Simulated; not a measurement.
# The self-interstitial Ti_i (4-fold void) in TiO2 (Pbcn) at charge 0

Aim: the structure, spin and electronic states of Ti_i (4-fold void) in TiO2 (Pbcn) with charge 0. The model is a cell of 96 host atoms with 1 Ti put in.

Program: an electronic-structure code. Level of theory: plane-wave PAW DFT, r2SCAN; relaxation and single points of a defect supercell. Results are calculated unless marked as measured.

## (1) The starting structure

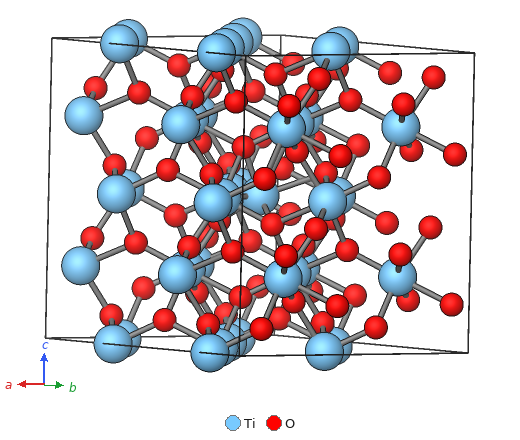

The cell as given, from a free direction (titanium blue, oxygen red). Some periodic images of atoms are drawn too.

The cell holds 97 atoms: 33 Ti and 64 O. Cell: a = 9.092 Å, b = 11.028 Å, c = 9.789 Å, α = 90.0°, β = 90.0°, γ = 90.0°. It derives from TiO2 (space group Pbcn). Nearest the centre at fractional (0.312, 0.062, 0.378): Ti97 at 0.00 Å, O23 at 1.72 Å, O31 at 1.72 Å, O9 at 1.73 Å, Ti52 at 1.73 Å, O12 at 2.29 Å, O30 at 2.38 Å, O10 at 2.44 Å.

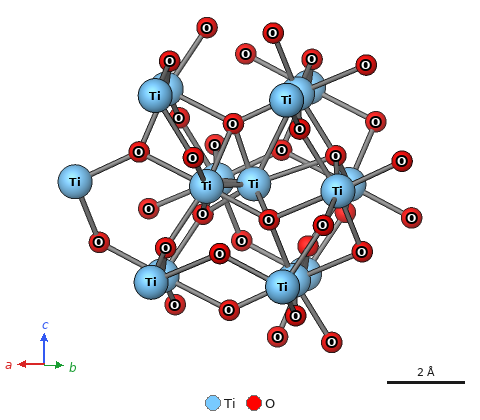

The atoms within 5 Å of the centre.

Known beforehand: the electronic dielectric constant, (8.12, 6.56, 7.66), and the static one, (96.87, 32.60, 88.33), computed on the host (DFPT, PBEsol, on the r2SCAN cell), and a cell off the functional's own equilibrium shifts the ionic part.

The cell's shortest repeat is 9.1 Å.

The run is spin-polarised, with the moment locked to 2 μB.

## (2) Geometry, r2SCAN

Each atom starts 0.05 Å or so off its site in a random direction. Forces are taken at one point at (¼, ¼, ¼). The moment is locked at 2 μB to get this spin state; other moments, where tried, are runs of their own.

File q0_M2.relax/input.yaml:

```yaml
crystal:
  lattice:
    - [9.09219236, 0.0, 0.0]
    - [0.0, 11.02767219, 0.0]
    - [0.0, 0.0, 9.78926936]
  atoms:
    - { symbol: Ti, position: [0.25, 0.33790918, 0.375] }
    - { symbol: Ti, position: [0.0, 0.41209082, 0.125] }
    - { symbol: Ti, position: [0.25, 0.16209082, 0.125] }
    - { symbol: Ti, position: [0.0, 0.08790918, 0.375] }
    - { symbol: O, position: [0.36443544, 0.30908056, 0.04041664] }
    - { symbol: O, position: [0.11443544, 0.44091944, 0.45958336] }
    - { symbol: O, position: [0.38556456, 0.44091944, 0.29041664] }
    - { symbol: O, position: [0.13556456, 0.30908056, 0.20958336] }
    - { symbol: O, position: [0.36443544, 0.19091944, 0.29041664] }
    - { symbol: O, position: [0.11443544, 0.05908056, 0.20958336] }
    - { symbol: O, position: [0.38556456, 0.05908056, 0.04041664] }
    - { symbol: O, position: [0.13556456, 0.19091944, 0.45958336] }
[... 2 atom lines left out ...]
    - { symbol: Ti, position: [0.25, 0.16209082, 0.625] }
[... 1 atom line left out ...]
    - { symbol: O, position: [0.36443544, 0.30908056, 0.54041664] }
[... 2 atom lines left out ...]
    - { symbol: O, position: [0.13556456, 0.30908056, 0.70958336] }
    - { symbol: O, position: [0.36443544, 0.19091944, 0.79041664] }
    - { symbol: O, position: [0.11443544, 0.05908056, 0.70958336] }
    - { symbol: O, position: [0.38556456, 0.05908056, 0.54041664] }
    - { symbol: O, position: [0.13556456, 0.19091944, 0.95958336] }
    - { symbol: Ti, position: [0.25, 0.83790918, 0.375] }
    - { symbol: Ti, position: [0.0, 0.91209082, 0.125] }
[... 2 atom lines left out ...]
    - { symbol: O, position: [0.36443544, 0.80908056, 0.04041664] }
    - { symbol: O, position: [0.11443544, 0.94091944, 0.45958336] }
    - { symbol: O, position: [0.38556456, 0.94091944, 0.29041664] }
    - { symbol: O, position: [0.13556456, 0.80908056, 0.20958336] }
    - { symbol: O, position: [0.36443544, 0.69091944, 0.29041664] }
[... 2 atom lines left out ...]
    - { symbol: O, position: [0.13556456, 0.69091944, 0.45958336] }
[... 1 atom line left out ...]
    - { symbol: Ti, position: [0.0, 0.91209082, 0.625] }
[... 2 atom lines left out ...]
    - { symbol: O, position: [0.36443544, 0.80908056, 0.54041664] }
    - { symbol: O, position: [0.11443544, 0.94091944, 0.95958336] }
    - { symbol: O, position: [0.38556456, 0.94091944, 0.79041664] }
    - { symbol: O, position: [0.13556456, 0.80908056, 0.70958336] }
[... 7 atom lines left out ...]
    - { symbol: Ti, position: [0.5, 0.08790918, 0.375] }
[... 3 atom lines left out ...]
    - { symbol: O, position: [0.63556456, 0.30908056, 0.20958336] }
    - { symbol: O, position: [0.86443544, 0.19091944, 0.29041664] }
    - { symbol: O, position: [0.61443544, 0.05908056, 0.20958336] }
[... 1 atom line left out ...]
    - { symbol: O, position: [0.63556456, 0.19091944, 0.45958336] }
[... 9 atom lines left out ...]
    - { symbol: O, position: [0.61443544, 0.05908056, 0.70958336] }
    - { symbol: O, position: [0.88556456, 0.05908056, 0.54041664] }
[... 1 atom line left out ...]
    - { symbol: Ti, position: [0.75, 0.83790918, 0.375] }
    - { symbol: Ti, position: [0.5, 0.91209082, 0.125] }
[... 3 atom lines left out ...]
    - { symbol: O, position: [0.61443544, 0.94091944, 0.45958336] }
    - { symbol: O, position: [0.88556456, 0.94091944, 0.29041664] }
    - { symbol: O, position: [0.63556456, 0.80908056, 0.20958336] }
[... 5 atom lines left out ...]
    - { symbol: Ti, position: [0.5, 0.91209082, 0.625] }
[... 10 atom lines left out ...]
    - { symbol: Ti, position: [0.312369, 0.062218, 0.378465] }
  host:
    repeats: [2, 2, 2]
    atoms:
      - { symbol: Ti, position: [0.5, 0.67581836, 0.75] }
      - { symbol: Ti, position: [0.0, 0.82418164, 0.25] }
      # ... 10 more atoms of the perfect host
basis:
  ecutwfc: 500
  xc_grid: 2
hamiltonian:
  xc: r2scan
  pseudopotentials: { kind: paw, paw: { folder: soft_1 } }
kpoints:
  mp_grid: { grid: [1, 1, 1], shift: [0.25, 0.25, 0.25] }
magnetization:
  spin_polarized: true
  initial_magnetization: 2
  spin_locking: { lock_magnetization: hard }
scf:
  occupations: { method: fixed }
  max_iter: 60
output:
  forces: true
  charged_corrections:
    epsilon: [8.12, 6.56, 7.66]
    static_epsilon: [96.87, 32.6, 88.33]
    defect_position: [0.312369, 0.062218, 0.378465]
relax:
  f_tol: 0.02
  max_steps: 80
  random_displacement: { amplitude: 0.05, seed: 9604 }
checkpoint:
  write: "../q0_M2.relax.run"
  compress: false
  write_wavefunctions: true
  write_every: 100000
```

Launch:

```bash
> dft run input.yaml --threads 5 --pin off --max-ram 37683MiB --backend cuda --events-out ev --progress --plain --runs-dir out
```

Numbers of over 12 decimals in the logs are rounded to 6 here.

Output:

```text
[... repeated set-up lines and file paths are left out, and long positions are rounded to six places ...]
Warning: This run holds its total moment fixed (magnetization.spin_locking.lock_magnetization: hard) and mixes its density by anderson or broyden (scf.mixing.algorithm, typed or taken by auto). [...]
Engine: dft, x86_64-unknown-linux-gnu
Pseudopotentials: kind: paw
Pseudopotential: Ti, paw, valence charge 12, recommended cutoff 500 eV (meta_gga), soft_1/Ti.paw
Pseudopotential: O, paw, valence charge 6, recommended cutoff 500 eV (meta_gga), soft_1/O.paw
Functional definition: r2SCAN
  parameter k0 = 0.174
  parameter k1 = 0.065
  parameter a1 = 4.9479
  exchange = r2scan_x(k0 = k0, k1 = k1, a1 = a1)
  correlation = r2scan_c
device memory: the entry about to start is reckoned to put 9.2 GiB on a device that reports 73.6 GiB free
GPU FFT provider: cuFFT
GPU libraries: cuBLAS 13.8.2, cuFFT 12.4.0, cuSOLVER 12.3.4
Crystal: 97 atoms, lattice volume = 981.528 Å³
Basis set: ecut = 500 eV, 24899 PW (Γ), exchange–correlation on 144×162×144 points (8 copies of the dense FFT grid, shifted against one another)
Bands: 488, of which v1, the nominal top of the filled ones, is band 390 counted from 1 (389 counted from 0)
Symmetry: 1 space group operations
k-points: 1
Non-local potential: Ti, projectors of the file, l = 0: 3, l = 1: 2, l = 2: 3, l = 3: 1
Non-local potential: O, projectors of the file, l = 0: 2, l = 1: 2, l = 2: 1
PAW form: soft (Blöchl's): semilocal exchange-correlation on the pseudo side does not see the compensation charge
PAW frozen core: Ti, regenerated for the run's functional (the file was generated under x = pbe(κ = 0.804, μ = 0.219515), c = pbe(β = 0.066725))
PAW frozen core: O, regenerated for the run's functional (the file was generated under x = pbe(κ = 0.804, μ = 0.219515), c = pbe(β = 0.066725))
PAW one-centre angular grid: Ti, 590 points (default); XC on 160 Gauss nodes
PAW one-centre angular grid: O, 302 points (default); XC on 160 Gauss nodes
Initial density: superposition of atomic densities (chi_scale 0.1, normalization cell, long waves kept (reshape's long-wave potential 0.50 eV rms))
Starting moments: Σ|m| = 2 μB on 97 of 97 sites
Initial wavefunctions: pseudopotential atomic-orbital guess
GPU buffer pool allocated for 419904 grid points (all kernels)
GPU transforms: local potential and band sums: pruned to the plane-wave sphere, on 72×81×72
Functional: x = r2scan, c = r2scan; τ floored in thin density (d = 2e-4 eV/Å³)
SCF iter   1: F=—  HF=-119194.718229 eV  |F-HF|=—  |Δ(HF+E_count)|=         —  Δρ=5.75e-2 (↑5.74e-2 ↓5.75e-2)  dr2=2.84e2  dr2_τ=3.64e0  dr2_m=3.19e-1  M=2.000 μB ∫|m|=2.086 μB  β_m=1.20  ethr=3.10e-3  ⟨swp⟩=4.0  Hψ=2648  notcnv=0  defer=190
preconditioner: auto → Resta (q_TF=auto, 2.626 Å⁻¹)  ε∞=7.2  [insulator: Δε(μ)=0.066 eV  Ē_g=10.799 eV  n_scr=286 (ndim 8)  ℏωp=26.9 eV  f_vac=0.000  ε∞_Penn≈7.2]
spin=Collinear: Resta preconditioning applied to the charge; magnetization (m = ρ↑ − ρ↓) channel mixes plain (no charge-response kernel on spin).
SCF iter   2: F=—  HF=-119171.707763 eV  |F-HF|=—  |Δ(HF+E_count)|=    2.30e1  Δρ=2.81e-2 (↑2.71e-2 ↓2.81e-2)  dr2=2.95e1  dr2_τ=7.77e-1  dr2_m=8.99e-1  M=2.000 μB ∫|m|=2.626 μB  β_m=1.20  ethr=3.10e-3  ⟨swp⟩=3.5  Hψ=1846  notcnv=0  defer=189  κ⁻¹=1.0e0(r=1)
SCF iter   3: F=—  HF=-119173.113592 eV  |F-HF|=—  |Δ(HF+E_count)|=    1.41e0  Δρ=1.74e-2 (↑1.74e-2 ↓1.73e-2)  dr2=1.10e1  dr2_τ=1.54e-1  dr2_m=5.70e-2  M=2.000 μB ∫|m|=2.315 μB  β_m=1.20  ethr=3.10e-3  ⟨swp⟩=2.0  Hψ=1803  notcnv=0  defer=186  κ⁻¹=4.7e-2(r=2)
SCF iter   4: F=—  HF=-119174.069126 eV  |F-HF|=—  |Δ(HF+E_count)|=   9.56e-1  Δρ=1.14e-2 (↑1.13e-2 ↓1.14e-2)  dr2=4.10e0  dr2_τ=5.59e-2  dr2_m=7.40e-3  M=2.000 μB ∫|m|=2.272 μB  β_m=1.20  ethr=1.41e-3  ⟨swp⟩=2.0  Hψ=1418  notcnv=0  defer=187  κ⁻¹=6.3e-3(r=3)
SCF iter   5: F=—  HF=-119174.473293 eV  |F-HF|=—  |Δ(HF+E_count)|=   4.04e-1  Δρ=5.00e-3 (↑5.00e-3 ↓4.83e-3)  dr2=7.10e-1  dr2_τ=1.20e-2  dr2_m=4.60e-3  M=2.000 μB ∫|m|=2.354 μB  β_m=1.20  ethr=5.26e-4  ⟨swp⟩=3.0  Hψ=1536  notcnv=0  defer=189  κ⁻¹=1.5e-3(r=4)
SCF iter   6: F=—  HF=-119174.536879 eV  |F-HF|=—  |Δ(HF+E_count)|=   6.36e-2  Δρ=2.28e-3 (↑2.19e-3 ↓2.28e-3)  dr2=1.56e-1  dr2_τ=2.68e-3  dr2_m=2.59e-3  M=2.000 μB ∫|m|=2.423 μB  β_m=1.20  ethr=9.11e-5  ⟨swp⟩=2.0  Hψ=1776  notcnv=0  defer=186  κ⁻¹=4.0e-4(r=5)
SCF iter   7: F=—  HF=-119174.559920 eV  |F-HF|=—  |Δ(HF+E_count)|=   2.30e-2  Δρ=1.19e-3 (↑1.18e-3 ↓1.19e-3)  dr2=4.36e-2  dr2_τ=7.91e-4  dr2_m=4.08e-4  M=2.000 μB ∫|m|=2.466 μB  β_m=1.20  ethr=2.00e-5  ⟨swp⟩=3.0  Hψ=1543  notcnv=0  defer=192  κ⁻¹=1.0e-4(r=6)
SCF iter   8: F=—  HF=-119174.572908 eV  |F-HF|=—  |Δ(HF+E_count)|=   1.30e-2  Δρ=6.56e-4 (↑6.56e-4 ↓6.56e-4)  dr2=1.28e-2  dr2_τ=2.43e-4  dr2_m=4.67e-5  M=2.000 μB ∫|m|=2.497 μB  β_m=1.20  ethr=5.58e-6  ⟨swp⟩=3.0  Hψ=1551  notcnv=0  defer=192  κ⁻¹=1.7e-5(r=7)
SCF iter   9: F=—  HF=-119174.568202 eV  |F-HF|=—  |Δ(HF+E_count)|=   4.71e-3  Δρ=3.52e-4 (↑3.52e-4 ↓3.20e-4)  dr2=3.14e-3  dr2_τ=6.90e-5  dr2_m=7.49e-5  M=2.000 μB ∫|m|=2.513 μB  β_m=1.20  ethr=1.65e-6  ⟨swp⟩=3.0  Hψ=1574  notcnv=0  defer=192  κ⁻¹=6.2e-6(r=8)
[...]
relax step   9: F+E_penalty+E_count = -119187.20189882 eV  Δ(F+E_penalty+E_count) = -3.904e-3 eV  max|allowed force component| = 4.462e-2 eV/Å  Δτ_max = 0.0084 Å  (8 SCF iters, dr2 threshold 1.08e-6 eV, accepted)
relax step  10: F+E_penalty+E_count = -119187.19713855 eV  Δ(F+E_penalty+E_count) = +4.760e-3 eV  max|allowed force component| = 7.249e-2 eV/Å  Δτ_max = 0.0113 Å  (10 SCF iters, dr2 threshold 4.89e-7 eV, rejected (line search))
relax step  11: F+E_penalty+E_count = -119187.20280996 eV  Δ(F+E_penalty+E_count) = -9.111e-4 eV  max|allowed force component| = 4.189e-2 eV/Å  Δτ_max = 0.0038 Å  (11 SCF iters, accepted)
relax step  12: F+E_penalty+E_count = -119187.20352685 eV  Δ(F+E_penalty+E_count) = -7.169e-4 eV  max|allowed force component| = 2.356e-2 eV/Å  Δτ_max = 0.0076 Å  (10 SCF iters, dr2 threshold 4.31e-7 eV, accepted)
[...]
relax step  13: F+E_penalty+E_count = -119187.20381291 eV  Δ(F+E_penalty+E_count) = -2.861e-4 eV  max|allowed force component| = 1.304e-2 eV/Å  Δτ_max = 0.0016 Å  (8 SCF iters, accepted)
NSCF: frozen V_eff on 1 k-points
the band table was solved once a step of the walk had ended and its energy, with any forces and stress, was formed, with the checks that follow a solve (4606 applications of the Hamiltonian). They found nothing against the state; [...]
iter 1 solved again at ethr=7.91e-12 eV; its pass at ethr=3.10e-3 eV (dr2=6.17e-8 eV) is discarded
SCF iter   1: F=—  HF=-119187.203813 eV  |F-HF|=—  |Δ(HF+E_count)|=         —  Δρ=1.77e-6 (↑1.77e-6 ↓1.71e-6)  dr2=6.20e-8  dr2_τ=1.61e-9  dr2_m=9.81e-10  M=2.000 μB ∫|m|=2.584 μB  β_m=1.20  ethr=7.91e-12  ⟨swp⟩=2.0  Hψ=3492  notcnv=0
SCF iter   2: F=-119187.203813 eV  HF=-119187.203813 eV  |F-HF|=1.14e-8  |Δ(HF+E_count)|=   1.19e-8  Δρ=1.28e-6 (↑1.28e-6 ↓1.27e-6)  dr2=3.72e-8  dr2_τ=8.09e-10  dr2_m=5.46e-11  M=2.000 μB ∫|m|=2.584 μB  ethr=7.91e-12  ⟨swp⟩=3.0  Hψ=2124  notcnv=0
SCF 14 converged in 2 iterations: F = -119187.203813 eV  dr2 = 3.72e-8
NSCF: frozen V_eff on 1 k-points
the band table was solved once a step of the walk had ended and its energy, with any forces and stress, was formed, with the checks that follow a solve (3591 applications of the Hamiltonian). They found nothing against the state; [...]
SCF converged after 2 iterations
Stability not checked: this state was not tested for a lower state beside it, because the mixer in use, unlike msr1, does not test its closes by its own steps (another_mixer; see scf.mixing.algorithm and scf.lower_state_search)
Magnetization: 2.0000 μB (391.0000 up, 389.0000 down)
Absolute magnetization: 2.5978 μB (∫|ρ↑−ρ↓|, with the PAW one-centre terms)
Spin contamination: 0.0855 ħ² per cell (⟨S²⟩ above its minimum at these occupations)
Per-site moments (μB) at R_I (Å): [(0.00934288, 0.762019), (0.013970, 0.769627), (0.236696, 0.781421), [... 94 left out ...]
Free energy (F): -119187.203813 eV
Harris-Foulkes:  -119187.203813 eV  (|F-HF|=1.14e-8)
Internal energy: -119187.203813 eV  (E = F + TS)
E sigma→0 (E₀):  -119187.203813 eV
Fermi energy:    11.921879 (↑ 11.921879, ↓ 11.510585) eV
--- Per-component energies (eV) ---
  E_band       = -6793.724019
  E_kinetic    = 20121.721213
  E_local      = -50191.839780  (includes V_loc(G=0)·N_el)
  E_nonlocal   = 5166.109792
  E_hartree    = 18972.082830
  E_xc         = -8310.707403
  E_vxc        = -11939.715422  (∫ρ·V_xc dr)
  E_paw        = -45132.917652  (= ΣΔE_a)
  E_vpaw       = -8656.617763  (= ΣTr[D̂ρ^β])
  E_aug_tail   = 0.016612  (compensation charges beyond the density's cutoff)
  E_vtau       = 762.435272  (kinetic-family band-sum trace: ∫τ·v_τ [+ j·A + Jᵃ·Aᵃ] dr)
  E_ewald      = -59801.261132
  E_core_change = -10.408292  (= ΣΔE_core)
  E_smearing   = -0.000000  (= −TS)
  E_closure    = -0.000000  (closes the sum)
  Σ components = -119187.203813   (vs F -119187.203813, Δ=0.00e0)
--- Forces (eV/Å), atoms counted from 1 ---
  atom   1  Ti    -0.00377671     0.00409649    -0.00438500
  atom   2  Ti     0.00051794     0.00025644     0.00008821
  [... 6 atoms left out ...]
  atom   9  O     -0.00326448     0.00361932    -0.00153853
  atom  10  O     -0.00018621     0.00185638    -0.00464374
  [... 1 atom left out ...]
  atom  12  O      0.00169067     0.00331395     0.00143474
  [... 2 atoms left out ...]
  atom  15  Ti     0.00105771    -0.00180027    -0.00290879
  [... 7 atoms left out ...]
  atom  23  O     -0.00180313     0.00174352     0.00510038
  [... 1 atom left out ...]
  atom  25  Ti     0.00002154    -0.00419382     0.00067036
  [... 4 atoms left out ...]
  atom  30  O      0.00103341    -0.00044864    -0.00091302
  atom  31  O      0.00075711     0.00218515    -0.00425948
  [... 20 atoms left out ...]
  atom  52  Ti     0.00671441     0.00087069    -0.00093720
  [... 44 atoms left out ...]
  atom  97  Ti     0.00322183    -0.00085452     0.00856335
  max |Σ_I F_I| component: 6.34e-3 eV/Å
--- Band table (eV) ---
  k-point 0 ↑: bands = ["-49.6813", "-49.6583", "-49.6550", "-49.6523", [... 480 left out ...] "14.0507", "14.0622", "14.5832", "14.6489"]
  k-point 0 ↓: bands = ["-49.6742", "-49.6394", "-49.6356", "-49.6340", [... 480 left out ...] "14.2084", "14.5531", "14.6176", "14.6922"]
--- Relaxed structure (13 steps of the walk, 11 accepted, 0 SCFs on fresh bases) ---
  F+E_penalty+E_count = -119187.20381291 eV   max|allowed force component| = 1.304e-2 eV/Å
  atoms:
    - { symbol: Ti, position: [0.250640, 0.340520, 0.375356] }
    - { symbol: Ti, position: [0.004146, 0.413463, 0.124104] }
    [... 6 atoms left out ...]
    - { symbol: O, position: [0.369115, 0.188284, 0.292924] }
    - { symbol: O, position: [0.116790, 0.059139, 0.213367] }
    [... 1 atom left out ...]
    - { symbol: O, position: [0.133754, 0.188362, 0.456306] }
    [... 2 atoms left out ...]
    - { symbol: Ti, position: [0.248393, 0.171902, 0.634875] }
    [... 7 atoms left out ...]
    - { symbol: O, position: [0.384873, 0.058866, 0.536521] }
    [... 1 atom left out ...]
    - { symbol: Ti, position: [0.250545, 0.813338, 0.374766] }
    [... 4 atoms left out ...]
    - { symbol: O, position: [0.114798, 0.940018, 0.460487] }
    - { symbol: O, position: [0.387028, 0.939966, 0.289441] }
    [... 20 atoms left out ...]
    - { symbol: Ti, position: [0.528534, 0.082417, 0.371427] }
    [... 44 atoms left out ...]
    - { symbol: Ti, position: [0.250944, 0.056120, 0.374695] }
```

The job ended after 35 s (1 × NVIDIA H100 80GB HBM3 with 5 threads of AMD EPYC 7R13 (Zen 3), shared host; peak memory 3 GiB).

Relaxation path:

```
step  energy less that of the first step (eV)  largest force component (eV/Å)
   1                                   0.0000                         25.5707
   2                                  -8.4986                         14.7425
   3                                 -11.1763                          7.8731
   4                                 -12.5247                          0.6504
   5                                 -12.4821                          0.6694
   6                                 -12.6142                          0.1829
   7                                 -12.6213                          0.0668
   8                                 -12.6213                          0.0901
   9                                 -12.6252                          0.0446
  10                                 -12.6205                          0.0725
  11                                 -12.6262                          0.0419
  12                                 -12.6269                          0.0236
  13                                 -12.6272                          0.0130
```

Relaxation steps 5, 10 were tried and not accepted.

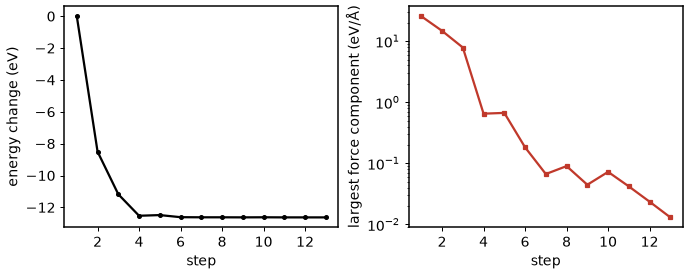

Energy and largest force along the relaxation.

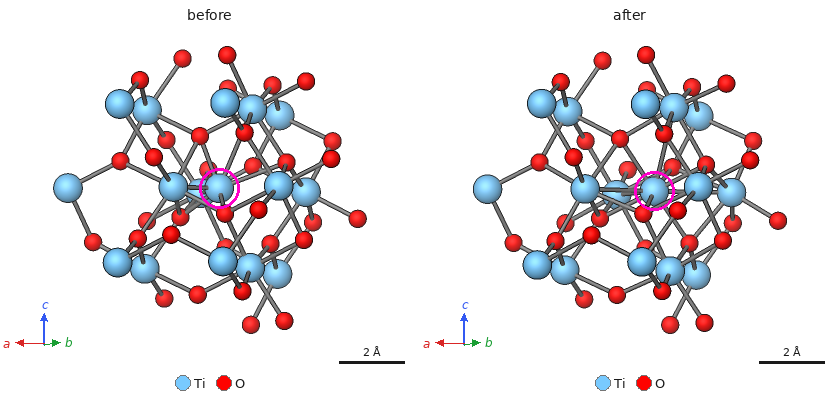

Before and after: the atoms that start within 5 Å of the centre. Ti97, which moves most, is ringed if it is among them.

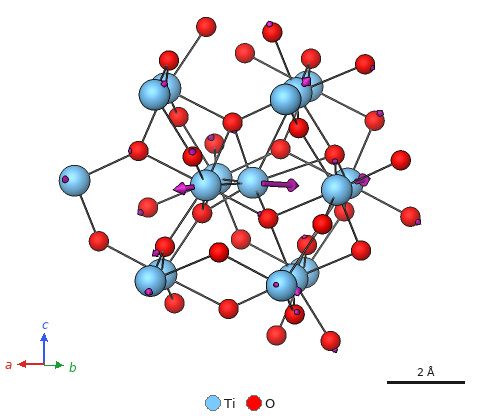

Displacements in the relaxation from the typed sites near the centre, exaggerated, the mean shift taken out; the longest in the cell stands for 0.57 Å.

The atoms that moved most (Å, from the sites as typed, ahead of the random displacement, the mean shift of all atoms taken out):

```csv
atom,dx,dy,dz,length
Ti97,-0.561,-0.063,-0.036,0.566
Ti25,0.002,-0.266,-0.002,0.266
Ti52,0.257,-0.056,-0.034,0.265
Ti4,-0.246,-0.063,0.032,0.256
Ti15,-0.017,0.113,0.097,0.150
Ti3,0.033,0.108,-0.090,0.144
O58,0.077,-0.018,-0.055,0.096
Ti51,0.045,0.050,-0.060,0.090
```

The largest force component ends at 0.0130 eV/Å, within the tolerance of 0.02 eV/Å. The energy fell by 12.63 eV, counted from the randomly displaced start.

Neighbours of Ti97 at the end:

```
atom  distance (Å)
 O31         1.967
 O30         1.969
 O12         1.975
  O9         1.980
 O10         1.996
 O23         1.998
Ti52         2.541
 Ti4         2.541
```

(Part 1 of 2 ends here.)

[Logs are printed without paths, hosts, clocks, repeated set-up lines and the standing remarks that a program may print on its own settings, such as how far it seeks lower states.]

[Hosts, paths, dates, database ids (printed as entryN), source tags and the programs' standing remarks are cut or masked in the printed files.]

[A defect's name tells the site on which it was built; relaxed atoms can leave that site.]

[For some hosts the program warned that the k-mesh of the response run may be too coarse for force constants and the static dielectric constant; such warnings are not shown here.]
